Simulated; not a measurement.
# LiF (Griceite): the band gap under zero-point and thermal motion

Aim: by how much do lattice vibrations shift the gap of LiF (Griceite) at 0 K and on heating?

Program: an electronic-structure code. Level of theory: DFT LDA, scalar-relativistic, plane waves, PAW. Results are calculated unless marked as measured.

### 1. The starting structure

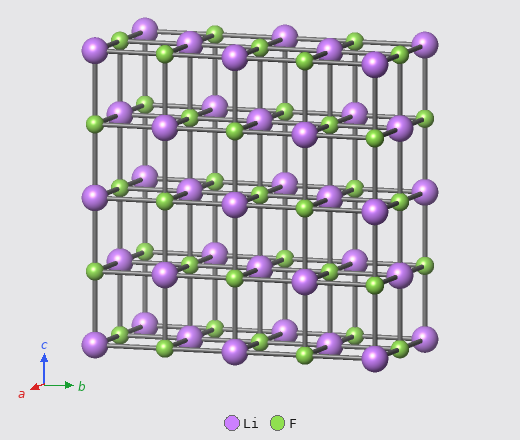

The starting structure, seen slightly off an axis (lithium purple, fluorine green). 1×2×2 cells are drawn. This picture shows the conventional cell, with its axes. Some periodic images of atoms are drawn too.

### 2. Run at the given cell

The cell keeps its given size, so that the results do not carry the functional's error in volume. Symmetry or small forces leave the ions in place.

input.yaml reads:

```yaml
crystal:
  lattice:
    - [0.0, 2.014, 2.014]
    - [2.014, 0.0, 2.014]
    - [2.014, 2.014, 0.0]
  atoms:
    - { symbol: Li, position: [0.0, 0.0, 0.0] }
    - { symbol: F, position: [0.5, 0.5, 0.5] }
kpoints:
  mp_grid: { grid: [10, 10, 10] }
hamiltonian:
  xc: lda
scf:
  occupations: { method: gaussian, width: 0.02 }
output:
  forces: true
  stress: true
  eigenvalues: true
  populations: true
```

Run with:

```bash
$ dft run input.yaml --threads 4 --pin off --max-ram 16384MiB --backend cpu --events-out ev --progress --plain --runs-dir out
```

Numbers of over 12 decimals in the logs are rounded to 6 here.

Output:

```text
Engine: dft, x86_64-unknown-linux-gnu
Pseudopotentials: kind: paw
Pseudopotential: Li, paw, valence charge 3, recommended cutoff 420 eV (normal), Li.paw
Pseudopotential: F, paw, valence charge 7, recommended cutoff 420 eV (normal), F.paw
Functional definition: SPW92
  exchange = slater_x
  correlation = pw_c
Crystal: 2 atoms, lattice volume = 16.338 Å³
Basis set: ecut = 420 eV, 331 PW (Γ)
Bands: 9, of which v1, the nominal top of the filled ones, is band 5 counted from 1 (4 counted from 0)
Symmetry: 48 space group operations
Space group: Fm-3m (ITA 225), of the structure as read, at distance tolerance 2.5e-5 Å
k-points: 47 of 1000
Non-local potential: Li, projectors of the file, l = 0: 3, l = 1: 2, l = 2: 1
Non-local potential: F, projectors of the file, l = 0: 2, l = 1: 2, l = 2: 1
PAW form: soft (Blöchl's): semilocal exchange-correlation on the pseudo side does not see the compensation charge
PAW frozen core: F, regenerated for the run's functional, and the local potential with it (the file was generated under x = pbe(κ = 0.804, μ = 0.219515), c = pbe(β = 0.066725))
PAW one-centre angular grid: Li, 110 points (default); XC on 64 Gauss nodes
PAW one-centre angular grid: F, 110 points (default); XC on 64 Gauss nodes
Initial density: superposition of atomic densities (neutral atoms: chi_scale 0, normalization atom), corrected by the library's trained network
Initial wavefunctions: pseudopotential atomic-orbital guess
Functional: x = slater, c = lda
SCF iter   1: F=—  HF=-998.687102 eV  |F-HF|=—  |Δ(HF+E_count)|=         —  Δρ=2.16e-2  dr2=5.21e-2  ethr=1.77e-3  ⟨swp⟩=4.9  Hψ=2637  notcnv=0
preconditioner: auto → none  [insulator: Δε(μ)=8.616 eV  Ē_g=21.998 eV  σ=0.020 eV  W_gap=1.00  n_scr=0 (ndim 8)  ℏωp=26.0 eV  f_vac=0.000  D(μ)=0.00/eV (n_scr^D=0)  ε∞_Penn≈2.4]
SCF iter   2: F=—  HF=-998.669820 eV  |F-HF|=—  |Δ(HF+E_count)|=   1.73e-2  Δρ=1.05e-2  dr2=7.39e-3  ethr=5.21e-4  ⟨swp⟩=2.9  Hψ=1171  notcnv=0
SCF iter   3: F=—  HF=-998.666697 eV  |F-HF|=—  |Δ(HF+E_count)|=   3.12e-3  Δρ=2.04e-3  dr2=3.37e-4  ethr=7.39e-5  ⟨swp⟩=2.6  Hψ=782  notcnv=0
SCF iter   4: F=—  HF=-998.666313 eV  |F-HF|=—  |Δ(HF+E_count)|=   3.85e-4  Δρ=3.05e-4  dr2=7.03e-6  ethr=3.37e-6  ⟨swp⟩=2.0  Hψ=808  notcnv=0
SCF iter   5: F=—  HF=-998.666306 eV  |F-HF|=—  |Δ(HF+E_count)|=   6.53e-6  Δρ=2.00e-5  dr2=4.96e-8  ethr=7.03e-8  ⟨swp⟩=2.0  Hψ=470  notcnv=0
SCF iter   6: F=-998.666306 eV  HF=-998.666306 eV  |F-HF|=1.72e-11  |Δ(HF+E_count)|=   2.53e-8  Δρ=8.02e-7  dr2=5.08e-11  ethr=4.96e-10  ⟨swp⟩=1.5  Hψ=1270  notcnv=0
SCF 1 converged in 6 iterations: F = -998.666306 eV  dr2 = 5.08e-11
  greatest PAW one-centre occupation: 1.000 electrons in one spin orbital (limit 2), on the Li atom at site 0 (counted from 0), in its partial waves of l = 0
SCF converged after 6 iterations
Free energy (F): -998.666306 eV
Harris-Foulkes:  -998.666306 eV  (|F-HF|=1.72e-11)
Internal energy: -998.666306 eV  (E = F + TS)
E sigma→0 (E₀):  -998.666306 eV
Fermi energy:    5.002494 eV
--- Per-component energies (eV) ---
  E_band       = -118.868419
  E_kinetic    = 228.524079
  E_local      = -639.063340  (includes V_loc(G=0)·N_el)
  E_nonlocal   = 42.868956
  E_hartree    = 221.794572
  E_xc         = -89.571974
  E_vxc        = -116.071154  (∫ρ·V_xc dr)
  E_paw        = -206.204341  (= ΣΔE_a)
  E_vpaw       = -78.718405  (= ΣTr[D̂ρ^β])
  E_aug_tail   = 0.002175  (compensation charges beyond the density's cutoff)
  E_ewald      = -557.129686
  E_core_change = 0.113252  (= ΣΔE_core)
  E_smearing   = -0.000000  (= −TS)
  E_closure    = 0.000000  (closes the sum)
  Σ components = -998.666306   (vs F -998.666306, Δ=0.00e0)
--- Forces (eV/Å), atoms counted from 1 ---
  atom   1  Li    -0.00000000     0.00000000    -0.00000000
  atom   2  F      0.00000000     0.00000000     0.00000000
  max |Σ_I F_I| component: 2.28e-29 eV/Å
--- Stress (GPa, compression-positive) ---
       -6.459023       0.000000      -0.000000
        0.000000      -6.459023      -0.000000
       -0.000000       0.000000      -6.459023
  P = ⅓ Tr σ = -6.4590 GPa (-64.590 kbar)
--- Band table (eV; the first three rows and the last of 47) ---
  k-point 0: bands = ["-39.1192", "-18.9991", "0.5809", "0.5809", "0.5809", "9.4241", "24.0334", "24.0334", "24.0334"]
  k-point 1: bands = ["-39.1127", "-18.9596", "0.2867", "0.5576", "0.5576", "9.7103", "21.4244", "22.8203", "22.8203"]
  k-point 2: bands = ["-39.0955", "-18.8534", "-0.4178", "0.4983", "0.4983", "10.3382", "18.9743", "21.3346", "21.3346"]
  k-point 46: bands = ["-39.0317", "-18.2971", "-1.8759", "-1.2396", "-0.2488", "15.1154", "15.4256", "17.6184", "19.5756"]
--- Löwdin populations: 2 sites ---
  site symbol       q [e]
     0     Li      2.2285
     1      F      7.7075
  spilling = 0.006402 (of n_electrons = 10.000000)
```

It took 0.21 s on 4 threads of Intel Xeon 6975P-C (Granite Rapids), shared host; peak memory 0.32 GiB; 0.47 s of CPU time.

In the SCF lines HF is the Harris–Foulkes energy and dr2 the Hartree energy of the density residual, in eV; the loop may stop once dr2 is under the threshold and the program's other checks hold. Hψ counts applications of the Hamiltonian.

This step gave:

| Item | Value |
| --- | --- |
| free energy | -998.6663 eV |
| pressure | -6.459 GPa |
| energy per atom | -499.3332 eV |
| volume per atom | 8.169 Å³/atom |
| VBM k | 0, 0, 0 |
| CBM k | 0, 0, 0 |
| gap on the ground-state mesh | 8.843 eV |
| direct gap on the ground-state mesh | 8.843 eV |

At this level the gap is 8.84 eV on the k-mesh of the self-consistent run, which can miss the band edges.

### 3. Effective masses

The curvature is taken from levels at small steps around each extremum, in 13 directions and at two step lengths.

input.yaml, the sections that differ from step 2:

```yaml
scf:
  occupations: { method: gaussian, width: 0.01 }
  n_extra_bands: 8
output:
  eigenvalues: true
  eigenstates:
    kpoints:
      - [0.0, 0.0, 0.0]
      - [0.0, 0.002564304, 0.002564304]
      - [0.002564304, 0.0, 0.002564304]
      - [0.002564304, 0.002564304, 0.0]
      - [0.001813237, 0.001813237, 0.003626474]
      - [-0.001813237, 0.001813237, 0.0]
      - [0.001813237, 0.003626474, 0.001813237]
      - [-0.001813237, 0.0, 0.001813237]
      [... 98 more points cut here ...]
checkpoint:
  read: start.run
  write: ck
  compress: false
  write_wavefunctions: false
  write_every: 100000
# crystal, kpoints, hamiltonian: as in step 2
```

Output:

```text
[...]
Crystal: 2 atoms, lattice volume = 16.338 Å³
Basis set: ecut = 420 eV, 331 PW (Γ)
Bands: 13, of which v1, the nominal top of the filled ones, is band 5 counted from 1 (4 counted from 0)
Symmetry: 48 space group operations
[...]
k-points: 47 of 1000
[...]
Stability of the state it starts from, as read at its close in the unpolarized treatment: not read negative (Ritz values of 1 − χ₀K, real part plus size of imaginary part, from 1.1 to 2.4, by its mixing steps under the symmetry group of the SCF that read it)
[...]
iter 1 solved again at ethr=6.52e-6 eV; its pass at ethr=3.10e-3 eV (dr2=6.52e-4 eV) is discarded
SCF iter   1: F=—  HF=-998.666306 eV  |F-HF|=—  |Δ(HF+E_count)|=         —  Δρ=4.03e-6  dr2=6.44e-10  ethr=6.52e-6  ⟨swp⟩=2.5  Hψ=4435  notcnv=0
eigensolver tolerance schedule: the retry pair's looser diagonalisation over-reported the residual by 1012096.35 of it (diagonalisation noise at an unbounded share of the residual, at the tolerance the schedule requests for it); recorded, not acted on — ethr = c·dr2/N_el stays at c = 1.0e-1
[...]
SCF iter   2: F=—  HF=-998.666306 eV  |F-HF|=—  |Δ(HF+E_count)|=   4.74e-7  Δρ=4.01e-6  dr2=8.62e-10  ethr=6.44e-12  ⟨swp⟩=4.3  Hψ=2167  notcnv=0
SCF iter   3: F=-998.666306 eV  HF=-998.666306 eV  |F-HF|=1.37e-10  |Δ(HF+E_count)|=  2.89e-10  Δρ=1.86e-6  dr2=1.33e-10  ethr=6.44e-12  ⟨swp⟩=1.0  Hψ=1560  notcnv=0
SCF 1 converged in 3 iterations: F = -998.666306 eV  dr2 = 1.33e-10
[...]
NSCF: frozen V_eff on 106 k-points
SCF converged after 3 iterations
Free energy (F): -998.666306 eV
[...]
Internal energy: -998.666306 eV  (E = F + TS)
E sigma→0 (E₀):  -998.666306 eV
Fermi energy:    5.002467 eV
[...]
--- Band table (eV; the first three rows and the last of 47) ---
  k-point 0: bands = [... 1 lower, -18.9991, 0.5808, 0.5808, 0.5808, 9.4241, 24.0334, 24.0334, 24.0334, ... 4 higher]
  k-point 1: bands = [... 1 lower, -18.9596, 0.2867, 0.5576, 0.5576, 9.7103, 21.4244, 22.8203, 22.8203, ... 4 higher]
  k-point 2: bands = [... 1 lower, -18.8534, -0.4179, 0.4983, 0.4983, 10.3382, 18.9743, 21.3346, 21.3346, ... 4 higher]
  k-point 46: bands = [... 1 lower, -18.2971, -1.8759, -1.2396, -0.2488, 15.1154, 15.4256, 17.6184, 19.5756, ... 4 higher]
```

The job ended after 0.28 s (4 threads; peak memory 0.3 GiB; 0.7 s of CPU time).

This step gave:

```yaml
gap: 8.841 eV
least_direct_gap_at_the_extrema: 8.843 eV
```

Principal masses from central differences at 0.008 and 0.03 1/Å; none where several bands meet, where no mass tensor could be fitted or where the gap at the point is too small for a parabola. Band extrema:

```tsv
band	point	k1	k2	k3	valleys in the zone	degeneracy	E - E_VBM (eV)	direct gap there (eV)	m1 (m_e)	m2 (m_e)	m3 (m_e)	DOS mass of one valley (m_e)	conductivity mass (m_e)	non-parabolicity (1/eV)
conduction	Γ	0	0	0	1	1	8.841	8.843	0.9	0.9	0.9	0.9	0.9	-
valence	Γ-K 0.15	0	0.0562	-0.0562	12	1	0	9.089	1.18	3.79	60.7	6.47	2.66	-
```

Cartesian directions of the cell. Directional masses, by row:

```tsv
band	point	branch from the edge	offset from the edge (eV)	m along 100 (m_e)	m along 010 (m_e)	m along 001 (m_e)	m along 110 (m_e)	m along 101 (m_e)	m along 011 (m_e)	m along 111 (m_e)
conduction	Γ	1	0	0.899	0.899	0.899	0.9	0.9	0.9	0.9
valence	Γ-K 0.15	1	0	3.77	2.31	2.31	2.88	2.88	1.18	1.54
valence	Γ-K 0.15	2	0.069	-	3.62	3.62	-	-	3.96	-
```

The band alignment (eV, zero at the valence-band maximum):

```tsv
	energy (eV)
conduction Γ	8.84
valence Γ-K 0.15	0.00
valence Γ-K 0.15	-0.07
```

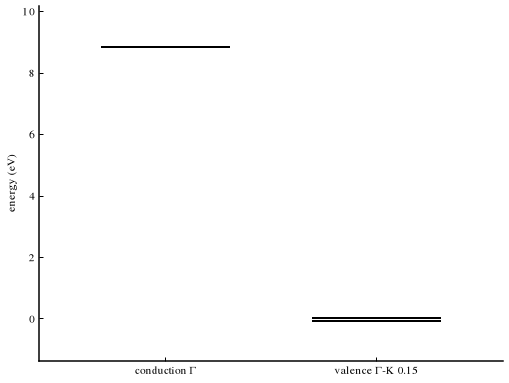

Band alignment.

The refined gap is 8.841 eV, within a few meV of the value on the ground-state mesh.

### 4. Zone-centre phonons and dielectric response

Polar scattering is set by the two dielectric constants and the longitudinal optical modes, which linear response at the zone centre gives.

input.yaml, the sections that differ from step 3:

```yaml
scf:
  occupations: { method: fixed }
output:
  eigenvalues: true
phonons:
  method: dfpt
  dielectric: true
  rigid_motions: translations
# crystal, kpoints, hamiltonian: as in step 3
# checkpoint: removed
```

Output:

```text
[...]
Crystal: 2 atoms, lattice volume = 16.338 Å³
Basis set: ecut = 420 eV, 331 PW (Γ), exchange–correlation on 40×40×40 points (8 copies of the dense FFT grid, shifted against one another)
Bands: 9, of which v1, the nominal top of the filled ones, is band 5 counted from 1 (4 counted from 0)
Symmetry: 48 space group operations
k-points: 102 of 1000 (irreducible under 8 space group operations, time reversal used)
[...]
SCF iter   1: F=—  HF=-998.687123 eV  |F-HF|=—  |Δ(HF+E_count)|=         —  Δρ=2.15e-2  dr2=5.16e-2  ethr=1.77e-3  ⟨swp⟩=3.9  Hψ=4992  notcnv=0  defer=184
[...]
SCF iter   7: F=-998.666307 eV  HF=-998.666307 eV  |F-HF|=6.82e-13  |Δ(HF+E_count)|=  2.64e-11  Δρ=9.70e-8  dr2=6.31e-13  ethr=1.00e-12  ⟨swp⟩=3.1  Hψ=3279  notcnv=0
SCF 1 converged in 7 iterations: F = -998.666307 eV  dr2 = 6.31e-13
[...]
DFPT response loops at Γ: preconditioner auto → none (the input reference at scf.mixing.eps_inf says where Resta's filter doesn't serve); β = 0.50; Broyden in place of MSR1
SCF converged after 7 iterations
Free energy (F): -998.666307 eV
[...]
Internal energy: -998.666307 eV  (E = F + TS)
E sigma→0 (E₀):  -998.666307 eV
Fermi energy:    0.580854 eV
[...]
--- Band table (eV; the first three rows and the last of 102) ---
[...]
--- Phonons (Γ-DFPT): 2 representative perturbations + reference, on 102 of 1000 k-points (Σ response iterations 7) ---
  k mesh reduced under 8 symmetry operations, with k and −k counted as one. Each operation leaves every solved perturbation unchanged. A smaller set is not considered because the run solves the response to a homogeneous field
  ASR residual: 3.429e-5 → 0.000e0 eV/Å²; symmetrization residual: 2.279e-7 eV/Å²
  ASR residual per site (eV/Å²): 3.04e-6 3.43e-5
  Γ frequencies (cm⁻¹): 0.00 0.00 0.00 259.34 259.34 259.34
  ε∞ (high-frequency dielectric tensor):
        2.091450    -0.000000    -0.000000
       -0.000000     2.091450    -0.000000
       -0.000000     0.000000     2.091450
  ε⁰ (static dielectric tensor: ions relaxed, cell fixed):
       11.809796     0.000000    -0.000000
        0.000000    11.809796     0.000000
       -0.000000     0.000000    11.809796
  ε⁰ − ε∞ (ionic part):
        9.718346     0.000000    -0.000000
        0.000000     9.718346     0.000000
       -0.000000     0.000000     9.718346
  softest optical mode at Γ: 259.34 cm⁻¹; the repairs (sum rule, projections) moved no ω² at Γ by more than (0.74 cm⁻¹)²
  Born effective charges Z* (e; rows j = field, columns β = displacement):
    site 0:
         1.05035    0.00000   -0.00000
        -0.00000    1.05035    0.00000
         0.00000   -0.00000    1.05035
    site 1:
        -1.05035   -0.00000    0.00000
         0.00000   -1.05035   -0.00000
         0.00000    0.00000   -1.05035
  Z* charge neutrality: 1.674e-6 e pre-enforcement
  k-mesh period / interband length: 28.5 Å / 0.79 Å = 36.23 at k = (0.0000, 0.0000, -0.5000), direct gap 10.631 eV — 14 or more, which is no proof of convergence
  optical modes at Γ without the LO–TO term, one row a degenerate level:
      ω (cm⁻¹)  modes    IR ((D/Å)²/amu)
        259.34      3            15.0216
  optical modes at Γ + LO–TO along q̂ = [1.0000, 0.0000, 0.0000]:
      ω (cm⁻¹)  modes    IR ((D/Å)²/amu)
        259.34      2            10.0144
        616.27      1             5.0072
  optical modes at Γ + LO–TO along q̂ = [0.0000, 1.0000, 0.0000]:
      ω (cm⁻¹)  modes    IR ((D/Å)²/amu)
        259.34      2            10.0144
        616.27      1             5.0072
  optical modes at Γ + LO–TO along q̂ = [0.0000, 0.0000, 1.0000]:
      ω (cm⁻¹)  modes    IR ((D/Å)²/amu)
        259.34      2            10.0144
        616.27      1             5.0072
```

It took 1.8 s on 4 threads; peak memory 0.4 GiB.

Numbers from this step:

| Property | Result |
| --- | --- |
| Γ frequencies | 0, 0, 0, 259.3, 259.3, 259.3 cm⁻¹ (negative: imaginary), no LO-TO term |
| point group | m-3m |

ε∞:

```
2.09 0.00 0.00
0.00 2.09 0.00
0.00 0.00 2.09
```

ε₀ (ions relaxed, fixed cell):

```
11.81  0.00  0.00
 0.00 11.81  0.00
 0.00  0.00 11.81
```

Born charge (rows field, columns displacement) (e), principal values of the symmetric part by kind of site:

```tsv
atom	atoms with these values	low	middle	high	mean
Li1	1	1.05	1.05	1.05	1.05
F2	1	-1.05	-1.05	-1.05	-1.05
```

In full for F2:

```
-1.05  0.00  0.00
 0.00 -1.05  0.00
 0.00  0.00 -1.05
```

Transverse modes. Infrared lines, with heights relative to the strongest:

```tsv
position (cm⁻¹)	label	IR intensity ((D/A)^2/amu), degenerate modes summed, relative
259	T1u	100
```

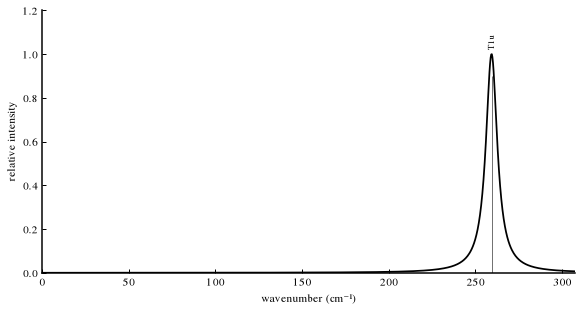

The infrared spectrum, broadened with Lorentzians of width 8 cm⁻¹; bars mark the lines.

No LO-TO term; unit eigenvectors of the mass-weighted matrix. Modes at Γ, with each element's share of the kinetic energy:

```tsv
mode	frequency (cm⁻¹)	symmetry	Li %	F %
1	0.0	T1u	27	73
2	0.0	T1u	27	73
3	0.0	T1u	27	73
4	259.3	T1u	73	27
5	259.3	T1u	73	27
6	259.3	T1u	73	27
```

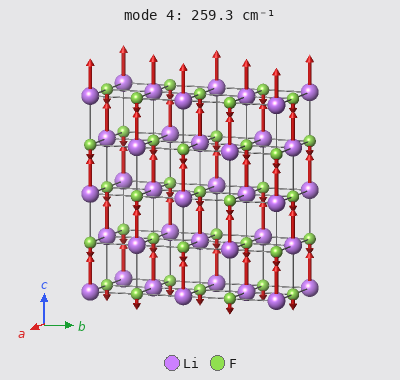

Displacement patterns of mode 4 at Γ; arrows are exaggerated. 1×2×2 conventional cells are drawn. Some periodic images of atoms are drawn too.

The ions raise the dielectric constant from 2.09 to 11.8, as means over the axes. At Γ itself the modes leave out the LO-TO term; with it the longitudinal polar modes lie above their transverse partners.

### 5. The crystal at rest, 2 atoms

The undisplaced cell with the same mesh and settings, so that errors cancel in the differences.

input.yaml, the sections that differ from step 4:

```yaml
scf:
  occupations: { method: gaussian, width: 0.01 }
  n_extra_bands: 8
output:
  eigenvalues: true
  eigenstates:
    kpoints:
      - [0.0, -0.056163291, 0.056163291]
      - [-0.056163291, 0.0, 0.056163291]
      - [-0.056163291, 0.056163291, 0.0]
      - [-0.056163291, -0.112326582, -0.056163291]
      - [-0.056163291, -0.056163291, -0.112326582]
      - [-0.112326582, -0.056163291, -0.056163291]
      - [0.0, 0.0, 0.0]
checkpoint:
  read: start.run
  write: ck
  compress: false
  write_wavefunctions: false
  write_every: 100000
# crystal, kpoints, hamiltonian: as in step 4
# phonons: removed
```

Output:

```text
[...]
Crystal: 2 atoms, lattice volume = 16.338 Å³
Basis set: ecut = 420 eV, 331 PW (Γ)
Bands: 13, of which v1, the nominal top of the filled ones, is band 5 counted from 1 (4 counted from 0)
Symmetry: 48 space group operations
[...]
k-points: 47 of 1000
[...]
SCF iter   3: F=-998.666306 eV  HF=-998.666306 eV  |F-HF|=1.37e-10  |Δ(HF+E_count)|=  2.89e-10  Δρ=1.86e-6  dr2=1.33e-10  ethr=6.44e-12  ⟨swp⟩=1.0  Hψ=1560  notcnv=0
SCF 1 converged in 3 iterations: F = -998.666306 eV  dr2 = 1.33e-10
[...]
SCF converged after 3 iterations
Free energy (F): -998.666306 eV
[...]
Internal energy: -998.666306 eV  (E = F + TS)
E sigma→0 (E₀):  -998.666306 eV
Fermi energy:    5.002467 eV
[...]
--- Band table (eV; the first three rows and the last of 47) ---
  k-point 0: bands = [... 1 lower, -18.9991, 0.5808, 0.5808, 0.5808, 9.4241, 24.0334, 24.0334, 24.0334, ... 4 higher]
  k-point 1: bands = [... 1 lower, -18.9596, 0.2867, 0.5576, 0.5576, 9.7103, 21.4244, 22.8203, 22.8203, ... 4 higher]
  k-point 2: bands = [... 1 lower, -18.8534, -0.4179, 0.4983, 0.4983, 10.3382, 18.9743, 21.3346, 21.3346, ... 4 higher]
  k-point 46: bands = [... 1 lower, -18.2971, -1.8759, -1.2396, -0.2488, 15.1154, 15.4256, 17.6184, 19.5756, ... 4 higher]
```

Wall time 0.22 s (4 threads); peak memory 0.31 GiB.

From the run's Fermi level; bands 1 to 5 are filled. Levels at the listed points:

```tsv
k1	k2	k3	band 3 (eV)	band 4 (eV)	band 5 (eV)	band 6 (eV)	band 7 (eV)	band 8 (eV)
0	-0.0562	0.0562	-4.648	-4.489	-4.42	4.669	16.84	17.48
-0.0562	0	0.0562	-4.648	-4.489	-4.42	4.669	16.84	17.48
-0.0562	0.0562	0	-4.648	-4.489	-4.42	4.669	16.84	17.48
-0.0562	-0.1123	-0.0562	-4.648	-4.489	-4.42	4.669	16.84	17.48
-0.0562	-0.0562	-0.1123	-4.648	-4.489	-4.42	4.669	16.84	17.48
-0.1123	-0.0562	-0.0562	-4.648	-4.489	-4.42	4.669	16.84	17.48
0	0	0	-4.422	-4.422	-4.422	4.422	19.03	19.03
```

[end of part 1 of 4]

[Launcher and loader lines and one remark on files are left out of these logs.]

[Logs are printed without paths, hosts, clocks, repeated set-up lines and the standing remarks that a program may print on its own settings, such as how far it seeks lower states.]

[Hosts, paths, dates, database ids (printed as entryN), source tags and the programs' standing remarks are cut or masked in the printed files.]
